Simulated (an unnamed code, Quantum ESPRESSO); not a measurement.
## AlAs (F-43m): from Born charge to LO-TO splitting

Aim: work out the LO frequency and the static dielectric constant of AlAs (F-43m) from one linear-response run, then check them.

Main program and level: Quantum ESPRESSO 8.0 development, patched; DFT LDA, scalar-relativistic, plane waves, PseudoDojo norm-conserving pseudopotentials.

## (1) The relaxed structure

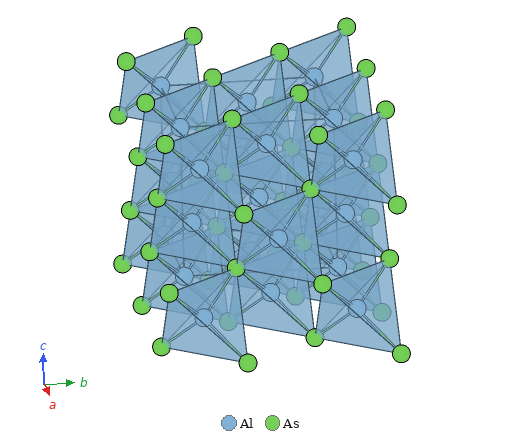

The cell as given, slightly off an axis (aluminium light blue, arsenic green). 2×1×1 cells are drawn. This picture shows the conventional cell, with its axes. Some periodic images of atoms are drawn too.

This is the cell after its relaxation at this level of theory, not the database cell from which that began.

## (2) What the response run gave

A linear-response run on the relaxed cell, with the response to an electric field; only its zone-centre results are used. Cutoff 80 Ry, k mesh 12×12×12.

Log:

```text
[banners, grids, parts of the stress and lines that vanish by symmetry left out]
Program PHONON v.8.0dev
     Dynamical matrices for q-points given in input
     (   1q-points):
[...]
Exchange-correlation= PW
                           (   1   4   0   0   0   0   0)
[...]
kinetic-energy cut-off    =      80.0000  Ry
     charge density cut-off    =     320.0000  Ry
     convergence threshold     =      1.0E-18
[...]
Exchange-correlation= PW
                           (   1   4   0   0   0   0   0)
[...]
q = (   0.0000000   0.0000000   0.0000000 )
     25 Sym.Ops. (with q -> -q+G )
     G cutoff =  915.5781  (  29003 G-vectors)     FFT grid: ( 45, 45, 45)
     number of k points=    72
[...]
Mode symmetry, T_d (-43m)  point group:
[...]
Dielectric constant
[...]
End of electric fields calculation
          Dielectric constant in cartesian axis
          (       9.449975075       0.000000000       0.000000000 )
          (       0.000000000       9.449975075       0.000000000 )
          (      -0.000000000      -0.000000000       9.449975075 )
          Effective charges (d Force / dE) in cartesian axis without acoustic sum rule applied (asr)
           atom    1  Al    Mean Z*:        2.13025
      Ex  (        2.13025        0.00000        0.00000 )
      Ey  (        0.00000        2.13025        0.00000 )
      Ez  (        0.00000        0.00000        2.13025 )
           atom    2  As    Mean Z*:       -2.13676
      Ex  (       -2.13676       -0.00000        0.00000 )
      Ey  (       -0.00000       -2.13676        0.00000 )
      Ez  (        0.00000        0.00000       -2.13676 )
          Effective charges Sum: Mean:       -0.00651
[...]
Effective charges (d Force / dE) in cartesian axis with asr applied:
           atom    1  Al    Mean Z*:        2.13350
[...]
atom    2  As    Mean Z*:       -2.13350
[...]
Dielectric constant from finite-differences
          (       9.450214609      -0.000000000       0.000000000 )
          (      -0.000000000       9.450214609       0.000000000 )
          (       0.000000000       0.000000000       9.450214609 )
[...]
(       0.000000000       0.000000000       0.000000000 )
          (       0.000000000       0.000000000     -52.821263231 )
          (       0.000000000     -52.821263231       0.000000000 )
          (       0.000000000       0.000000000     -52.821263231 )
          (      -0.000000000       0.000000000      -0.000000000 )
          (     -52.821263231      -0.000000000      -0.000000000 )
          (      -0.000000000     -52.821263231       0.000000000 )
          (     -52.821263231       0.000000000      -0.000000000 )
[...]
(       0.000000000       0.000000000      -0.000000000 )
          (      -1.212409456      -0.000000000      -0.000000000 )
          (       0.000000000      -1.212409456       0.000000000 )
          (      -1.212409456       0.000000000      -0.000000000 )
          (       0.000000000      -0.000000000      -0.000000000 )
[...]
Representation #   1 modes #   1   2   3
[...]
End of self-consistent calculation
     Convergence has been achieved
     Representation #   2 modes #   4   5   6
[...]
End of self-consistent calculation
     Convergence has been achieved
[...]
Dielectric constant in cartesian axis
          (       9.449975075       0.000000000       0.000000000 )
          (       0.000000000       9.449975075       0.000000000 )
          (      -0.000000000      -0.000000000       9.449975075 )
          Effective charges (d Force / dE) in cartesian axis without acoustic sum rule applied (asr)
           atom    1  Al    Mean Z*:        2.13025
      Ex  (        2.13025        0.00000        0.00000 )
      Ey  (        0.00000        2.13025        0.00000 )
      Ez  (        0.00000        0.00000        2.13025 )
           atom    2  As    Mean Z*:       -2.13676
      Ex  (       -2.13676       -0.00000        0.00000 )
      Ey  (       -0.00000       -2.13676        0.00000 )
      Ez  (        0.00000        0.00000       -2.13676 )
          Effective charges Sum: Mean:       -0.00651
[...]
Effective charges (d Force / dE) in cartesian axis with asr applied:
           atom    1  Al    Mean Z*:        2.13350
[...]
atom    2  As    Mean Z*:       -2.13350
[...]
q = (    0.000000000   0.000000000   0.000000000 )
[...]
freq (    1) =       0.070144 [THz] =       2.339742 [cm-1]
     freq (    2) =       0.070144 [THz] =       2.339742 [cm-1]
     freq (    3) =       0.070144 [THz] =       2.339742 [cm-1]
     freq (    4) =      10.759816 [THz] =     358.908831 [cm-1]
     freq (    5) =      10.759816 [THz] =     358.908831 [cm-1]
     freq (    6) =      10.759816 [THz] =     358.908831 [cm-1]
[...]
Mode symmetry, T_d (-43m)  point group:
     freq (   1-   3) =          2.3  [cm-1]   --> T_2  G_15 P_4   I+R
     freq (   4-   6) =        358.9  [cm-1]   --> T_2  G_15 P_4   I+R

   JOB DONE.
```

```
                       quantity   value
             cell volume Ω (Å³)  44.473
                 mass of Al (u)  26.982
                 mass of As (u)  74.922
     Born charge of Al, raw (e)   2.130
     Born charge of As, raw (e)  -2.137
                             ε∞   9.450
ω(TO) after the sum rule (cm⁻¹)   358.9
```

## (3) The calculation

The charges must sum to zero over the cell; taking off their mean, -0.003 e, leaves Z* = 2.134 e on Al. In the polar mode Al moves against As, so the reduced mass is μ = 26.98 × 74.92 / 101.90 = 19.837 u.

A longitudinal wave builds up a field that adds to the restoring force: ω(LO)² = ω(TO)² + 4π Z*² / (μ Ω ε∞), in Hartree atomic units. With μ = 36161 electron masses and Ω = 300.12 bohr³ the second term is 5.5775e-07 Ha², or 26866 cm⁻² (1 Ha = 219474.6 cm⁻¹).

So ω(LO) = √(128816 + 26866) = 394.6 cm⁻¹, and by the Lyddane-Sachs-Teller relation ε₀ = ε∞ (ω(LO)/ω(TO))² = 11.42.

## (4) Check against the program

The analysis program adds the same non-analytic term to the full matrix, here for q along (1 0 0).

Log:

```text
[banner, memory and clock lines left out]
Program DYNMAT v.8.0dev

     Reading Dynamical Matrix from file g.dyn
     ...Force constants read
     ...epsilon and Z* read
     ...Raman cross sections read

     Polarizability (A^3 units)
     multiply by 0.262009 for Clausius-Mossotti correction (not under assume_isolated = 'mt')
        29.905202    0.000000   -0.000000
         0.000000   29.905202   -0.000000
         0.000000    0.000000   29.905202

     IR activities are in (D/A)^2/amu units
     Raman activities are in A^4/amu units
     multiply Raman by 0.004713 for Clausius-Mossotti correction (not under assume_isolated = 'mt')

# mode   [cm-1]    [THz]      IR          Raman   depol.fact
    1     -0.00   -0.0000    0.0000         0.0000    0.7500
    2     -0.00   -0.0000    0.0000         0.0000    0.7500
    3      0.00    0.0000    0.0000         0.0000    0.7500
    4    358.91   10.7597    5.2938        69.5868    0.7500
    5    358.91   10.7597    5.2938        69.5868    0.7500
    6    394.56   11.8287    5.2938        69.5868    0.7500
```

ε₀ comes from the program's run without a direction of q.

```
    quantity  by hand  program
ω(LO) (cm⁻¹)    394.6    394.6
          ε₀    11.42    11.42
```

## (5) Outcome

```json
{
  "TO mode": "358.9 cm⁻¹",
  "LO mode": "394.6 cm⁻¹",
  "static dielectric constant": "11.42"
}
```

**Reading.** The LO mode of AlAs (F-43m) lies at 395 cm⁻¹, 36 cm⁻¹ above the TO mode; the formula meets the program within 0.1 cm⁻¹, as it must for a cubic crystal with one polar mode. ω(LO)² − ω(TO)² goes with Z*²/ε∞: an error of 5 % in ε∞ would move the LO mode by 1.6 cm⁻¹, and semilocal functionals tend to overestimate ε∞. These are harmonic values at zero temperature, at the volume of this functional, for the structure held cubic; stability elsewhere in the zone is no part of this calculation.

Measured cost of this study's runs, whether or not they are used above (LDA, AlAs, 2 atoms, k-mesh 12×12×12, cutoff 80 Ry), on shared hosts:

| program | run | hardware | runs | wall time |
| --- | --- | --- | --- | --- |
| Quantum ESPRESSO's pw.x | SCF | 4 MPI ranks of Arm Neoverse N1 | 1 | 33 s |
| Quantum ESPRESSO's ph.x | phonons by linear response | 4 MPI ranks of Arm Neoverse N1 | 1 | 38 min |
| Quantum ESPRESSO's dynmat.x | zone-centre modes, IR and Raman | 1 thread of Arm Neoverse N1 | 2 | 0.47 to 0.49 s each |

Each time is that of one step. Some steps read the files of earlier runs, which need not all be listed here.

[Host names and launcher messages were left out of these logs when they were recorded.]

[Logs are printed without paths, hosts, clocks, repeated set-up lines and the standing remarks that a program may print on its own settings, such as how far it seeks lower states.]

[Hosts, paths, dates, database ids (printed as entryN), source tags and the programs' standing remarks are cut or masked in the printed files.]
